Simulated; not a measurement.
# AgCl: electron bands

AgCl in the orthorhombic space group Cmcm, a = 3.663 Å, b = 10.629 Å and c = 3.767 Å. The plot shows bands computed with r²SCAN (a plane-wave cutoff of 500 eV and 10 × 10 × 10 k-points). Dots are the computed points. Zero is the top of the valence band.

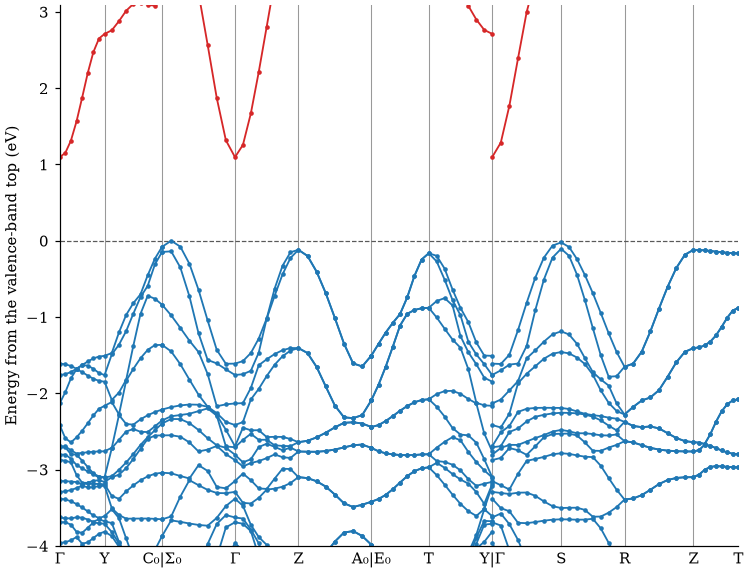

**Where on the path does the valence band peak?** Between Σ₀ and Γ (about 12 % of the way from Σ₀).

**Where is the bottom of the conduction band?** At Γ.

**Is the gap on this path direct, and how large is it?** Indirect, 1.10 eV; the smallest vertical gap is 2.71 eV.

Spin–orbit coupling isn't included. This is not the usual form of AgCl, which has the space group Fm3̄m.

Wall times of the underlying runs (r2SCAN, AgCl, 4 atoms, k-mesh 10×10×10, cutoff 500 eV), all on 2 threads of Intel Xeon Platinum 8488C (Sapphire Rapids), shared host:

| run | dense mesh | wall time |
| --- | --- | --- |
| SCF | – | 18 s |
| SCF, dense-mesh levels and bands, from a saved state | 14×14×12 | 35 s |
